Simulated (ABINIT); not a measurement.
# Workfunction calculation of In (part 1 of 2)

System: In (slab, 3 atoms in the cell).
Method: Kohn-Sham DFT of a periodic cell, PBE, JTH PAW PBE v2.0, no spin polarisation (ABINIT 10.8.3).

The structure derives from a Materials Project entry.

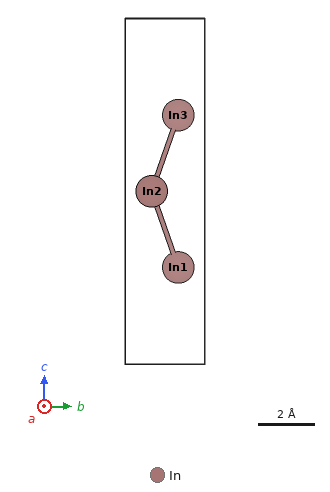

**Figure 1.** The structure (ball-and-stick view of the cell of the calculation, with the vacuum cut short, along the a axis; atoms are numbered from 1 in the order of the input). An atom can appear more than once, as a periodic image. Near neighbours in the periodic cell (some may lie outside the picture): In has 9 In at 3.34 to 3.36 Å; In has 12 In at 3.34 to 3.36 Å.

## Input
```
# Pseudopotentials
pp_dirpath "./"
pseudos "In.GGA_PBE-JTH.xml"

# Structure
acell 3.33548478 3.3354847857 20.50914293 Angstrom
rprim
     1.0000000000     0.0000000000     0.0000000000
    -0.4999999991     0.8660254043     0.0000000000
     0.0000000000     0.0000000000     1.0000000000
ntypat 1
znucl 49
natom 3
typat 1 1 1
xcart
     0.0000000334     1.9257430207     7.4999999632
     1.6677424067     0.9628715104    10.2545714650
     0.0000000334     1.9257430207    13.0091429668 Angstrom
chkprim 0
chksymtnons 0
tolsym 1.0e-6

# Plane-wave basis
ecut 22.0
pawecutdg 44.0
pawxcdev 0

# k points
kptopt 1
ngkpt 9 9 1
nshiftk 1
shiftk 0.0 0.0 0.0

# Exchange and correlation
ixc 11

# Bands and occupations
nband 24
occopt 3
tsmear 0.00183747

# SCF cycle
nstep 120
tolvrs 1.0e-9

# Output
iomode 3
prtwf 0
prteig 0
prtebands 0
prtvol 2
prtden 1
prtvha 1
prtvclmb 1
prtpot 1
```

Command:
```bash
mpirun --bind-to none -np 4 abinit run.abi > log 2>&1
```

## The program's output
```
.Version 10.8.3 of ABINIT
 Symmetries : space group P-6 m 2 (#187); Bravais hP (primitive hexag.)
================================================================================
 Values of the parameters that define the memory need of the present run
     intxc =       0    ionmov =       0      iscf =      17    lmnmax =      18
     lnmax =       6     mgfft =     180  mpssoang =       3    mqgrid =   11573
     natom =       3  nloc_mem =       2    nspden =       1   nspinor =       1
    nsppol =       1      nsym =      12    n1xccc =       1    ntypat =       1
    occopt =       3   xclevel =       2
       mpw =        6637          nfft =      162000          nkpt =          12
Pmy_natom=         1
 PAW method is used; the additional fine FFT grid is defined by:
   mgfftf=       240    nfftf =    384000
================================================================================
================================================================================

--------------------------------------------------------------------------------
------------- Echo of variables that govern the present computation ------------
--------------------------------------------------------------------------------
 -outvars: echo values of preprocessed input variables --------
            acell      6.3031527313E+00  6.3031527421E+00  3.8756663215E+01 Bohr
              amu      1.14820000E+02
          chkprim           0
      chksymtnons           0
             ecut      2.20000000E+01 Hartree
              ixc          11
         kptrlatt        9    0    0      0    9    0      0    0    1
          kptrlen      5.67283746E+01
            natom           3
            nband          24
            ngfft          30      30     180
          ngfftdg          40      40     240
             nkpt          12
            nstep         120
             nsym          12
           ntypat           1
           occopt           3
        pawecutdg      4.40000000E+01 Hartree
         pawxcdev           0
        prtebands           0
           prteig           0
           prtpot           1
         prtvclmb           1
           prtvha           1
           prtvol           2
            prtwf           0
            rprim      1.0000000000E+00  0.0000000000E+00  0.0000000000E+00
                      -4.9999999910E-01  8.6602540430E-01  0.0000000000E+00
                       0.0000000000E+00  0.0000000000E+00  1.0000000000E+00
          spgroup         187
           tolsym      1.00000000E-06
           tolvrs      1.00000000E-09
           tsmear      1.83747000E-03 Hartree
            typat      1  1  1
           useylm           1
           xangst      1.0129095110E-10  1.9257430400E+00  7.4999999632E+00
                       1.6677423901E+00  9.6287152002E-01  1.0254571465E+01
                       1.0129095110E-10  1.9257430400E+00  1.3009142967E+01
            xcart      1.9141215661E-10  3.6391269346E+00  1.4172945875E+01
                       3.1515763658E+00  1.8195634673E+00  1.9378331607E+01
                       1.9141215661E-10  3.6391269346E+00  2.4583717340E+01
             xred      3.3333333333E-01  6.6666666667E-01  3.6569056000E-01
                       6.6666666667E-01  3.3333333333E-01  5.0000000000E-01
                       3.3333333333E-01  6.6666666667E-01  6.3430944000E-01
            znucl       49.00000

================================================================================

 chkinp: Checking input parameters for consistency.

================================================================================
== DATASET  1 ==================================================================

--- !DatasetInfo
iteration_state: {dtset: 1, }
dimensions: {natom: 3, nkpt: 12, mband: 24, nsppol: 1, nspinor: 1, nspden: 1, mpw: 6637, }
cutoff_energies: {ecut:  22.0, pawecutdg:  44.0, }
electrons: {nelect:   3.90000000E+01, charge:   0.00000000E+00, occopt:   3.00000000E+00, tsmear:   1.83747000E-03, }
meta: {optdriver: 0, ionmov: 0, optcell: 0, iscf: 17, paral_kgb: 0, }
...

 Exchange-correlation functional for the present dataset will be:
  GGA: Perdew-Burke-Ernzerhof functional - ixc=11
  J.P.Perdew, K.Burke, M.Ernzerhof, PRL 77, 3865 (1996)

 Real(R)+Recip(G) space primitive vectors, cartesian coordinates (Bohr,Bohr^-1):
 R(1)=  6.3031527  0.0000000  0.0000000  G(1)=  0.1586508  0.0915971  0.0000000
 R(2)= -3.1515764  5.4586904  0.0000000  G(2)=  0.0000000  0.1831941  0.0000000
 R(3)=  0.0000000  0.0000000 38.7566632  G(3)=  0.0000000  0.0000000  0.0258020
 Unit cell volume ucvol=  1.3334989E+03 bohr^3
 Angles (23,13,12)=  9.00000000E+01  9.00000000E+01  1.20000000E+02 degrees

 Coarse grid specifications (used for wave-functions):

 getcut: wavevector=  0.0000  0.0000  0.0000  ngfft=  30  30 180
         ecut(hartree)=     22.000   => boxcut(ratio)=   2.19963

 Fine grid specifications (used for densities):

 getcut: wavevector=  0.0000  0.0000  0.0000  ngfft=  40  40 240
         ecut(hartree)=     44.000   => boxcut(ratio)=   2.07383

--- Pseudopotential description ------------------------------------------------
- pspini: atom type   1  psp file is ./In.GGA_PBE-JTH.xml
 Pseudopotential format is: paw10
 basis_size (lnmax)=  6 (lmn_size= 18), orbitals=   0   0   1   1   2   2
 Spheres core radius: rc_sph= 2.50644782
 Shapefunction is BESSEL type: shapef(r,l)=aa(1,l)*jl(q(1,l)*r)+aa(2,l)*jl(q(2,l)*r)
 Radius for shape functions =  1.40569481
 Compensation charge density is not taken into account in XC energy/potential

   3.00072876E+03                                ecore*ucvol(ha*bohr**3)
--------------------------------------------------------------------------------

================================================================================

--- !BeginCycle
iteration_state: {dtset: 1, }
solver: {iscf: 17, nstep: 120, nline: 4, wfoptalg: 10, }
tolerances: {tolvrs: 1.00E-09, }
...

     iter   Etot(hartree)      deltaE(h)  residm     nres2
 ETOT  1  -173.86161161332    -1.739E+02 2.629E-01 3.867E+00
 ETOT  2  -174.10853664736    -2.469E-01 5.539E-03 2.483E+00
 ETOT  3  -174.10660474697     1.932E-03 1.732E-03 6.562E-01
 ETOT  4  -174.10523876739     1.366E-03 2.397E-03 2.039E-02
 ETOT  5  -174.10494270780     2.961E-04 1.181E-03 6.588E-03
 ETOT  6  -174.10474725370     1.955E-04 6.668E-04 3.423E-03
 ETOT  7  -174.10464215370     1.051E-04 8.006E-04 2.228E-03
 ETOT  8  -174.10451733715     1.248E-04 7.822E-04 1.417E-03
 ETOT  9  -174.10438552464     1.318E-04 6.923E-04 8.817E-04
 ETOT 10  -174.10432352942     6.200E-05 6.285E-04 6.504E-04
 ETOT 11  -174.10426823365     5.530E-05 3.780E-04 4.882E-04
 ETOT 12  -174.10425761780     1.062E-05 2.736E-04 4.402E-04
 ETOT 13  -174.10423425203     2.337E-05 1.672E-04 3.749E-04
 ETOT 14  -174.10421535006     1.890E-05 1.050E-04 3.116E-04
 ETOT 15  -174.10419154270     2.381E-05 6.713E-05 2.299E-04
 ETOT 16  -174.10417352712     1.802E-05 3.896E-05 1.014E-04
 ETOT 17  -174.10422456616    -5.104E-05 8.056E-05 1.601E-06
 ETOT 18  -174.10422929428    -4.728E-06 2.920E-05 2.591E-07
 ETOT 19  -174.10422932355    -2.927E-08 8.328E-06 3.564E-07
 ETOT 20  -174.10422932478    -1.226E-09 5.086E-06 3.775E-07
 ETOT 21  -174.10422916070     1.641E-07 4.328E-06 3.516E-07
 ETOT 22  -174.10422929619    -1.355E-07 1.723E-06 3.998E-07
 ETOT 23  -174.10422925796     3.823E-08 1.002E-06 3.013E-07
 ETOT 24  -174.10422927030    -1.234E-08 6.089E-07 4.626E-07
 ETOT 25  -174.10422713571     2.135E-06 9.726E-06 7.798E-07
 ETOT 26  -174.10422607493     1.061E-06 6.976E-07 1.111E-06
 ETOT 27  -174.10422794718    -1.872E-06 2.165E-06 4.934E-07
 ETOT 28  -174.10422932201    -1.375E-06 4.909E-06 1.212E-08
 ETOT 29  -174.10422935249    -3.048E-08 2.626E-07 2.602E-09
 ETOT 30  -174.10422935558    -3.091E-09 1.097E-07 9.069E-10

 At SCF step   30       nres2   =  9.07E-10 < tolvrs=  1.00E-09 =>converged.

 Cartesian components of stress tensor (hartree/bohr^3)
  sigma(1 1)=  1.05601754E-05  sigma(3 2)=  0.00000000E+00
  sigma(2 2)=  1.05601675E-05  sigma(3 1)=  0.00000000E+00
  sigma(3 3)= -8.81274235E-06  sigma(2 1)= -8.93148059E-14

--- !ResultsGS
iteration_state: {dtset: 1, }
comment   : Summary of ground state results
lattice_vectors:
- [  6.3031527,   0.0000000,   0.0000000, ]
- [ -3.1515764,   5.4586904,   0.0000000, ]
- [  0.0000000,   0.0000000,  38.7566632, ]
lattice_lengths: [   6.30315,    6.30315,   38.75666, ]
lattice_angles: [ 90.000,  90.000, 120.000, ] # degrees, (23, 13, 12)
lattice_volume:   1.3334989E+03
convergence: {deltae: -3.091E-09, res2:  9.069E-10, residm:  1.097E-07, diffor: null, }
etotal    :  -1.74104229E+02
entropy   :   0.00000000E+00
fermie    :   5.00232872E-04
cartesian_stress_tensor: # hartree/bohr^3
- [  1.05601754E-05,  -8.93148059E-14,   0.00000000E+00, ]
- [ -8.93148059E-14,   1.05601675E-05,   0.00000000E+00, ]
- [  0.00000000E+00,   0.00000000E+00,  -8.81274235E-06, ]
pressure_GPa:  -1.2070E-01
xred      :
- [  3.3333E-01,   6.6667E-01,   3.6569E-01, In]
- [  6.6667E-01,   3.3333E-01,   5.0000E-01, In]
- [  3.3333E-01,   6.6667E-01,   6.3431E-01, In]
cartesian_forces: # hartree/bohr
- [ -4.55669572E-27,  -2.63080949E-27,  -1.59963829E-03, ]
- [  9.11339143E-27,   5.26161898E-27,  -0.00000000E+00, ]
- [ -4.55669572E-27,  -2.63080949E-27,   1.59963829E-03, ]
force_length_stats: {min:   1.05232380E-26, max:   1.59963829E-03, mean:   1.06642553E-03, }
...

 Integrated electronic density in atomic spheres:
 ------------------------------------------------
 Atom  Sphere_radius  Integrated_density
    1        2.50645         11.08476784
    2        2.50645         11.11317531
    3        2.50645         11.08476784

================================================================================

 ----iterations are completed or convergence reached----
```

The ABINIT run behind this took 58 s on 4 MPI ranks of Arm Neoverse V1. The host was shared, so the time is rough.
